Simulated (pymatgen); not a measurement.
# What a change of the lattice constants does to the lines of Sr₃GaO₄F

Sr₃GaO₄F, tetragonal, space group I4/mcm (No. 140); a = 6.771 Å and c = 11.402 Å (computed by DFT). Kinematic patterns for Co Kα₁ radiation (1.7890 Å), computed for this cell and for copies with all axes scaled by −1.0 % and +0.5 %.

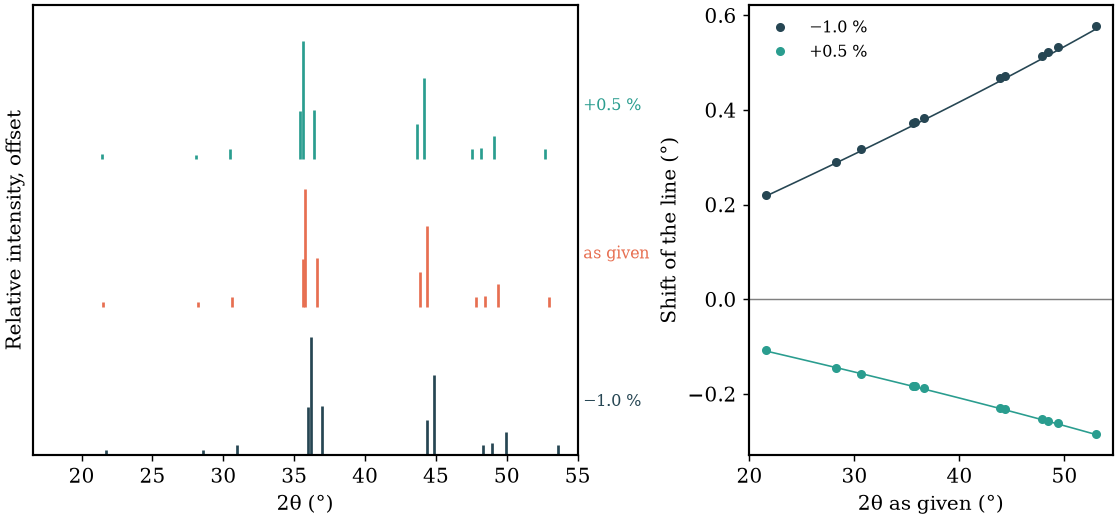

When every axis shrinks by 1.0 %, (110) at 21.54° moves by 0.22° and (312) at 53.01° by 0.58°. Differentiating Bragg's law gives Δ(2θ) = −2 tan θ · Δd/d (the curves on the right), so the same strain shifts lines at high angles most. That's why lattice constants are best taken from them. The structure is taken as given: this run doesn't tell whether it is the form that the compound takes at room conditions.

Measured cost of the runs behind these results (pymatgen, X-ray powder pattern, Sr3GaO4F): 2 runs, 1.5 to 1.6 s each, on 1 thread of Arm Neoverse V1, shared host.
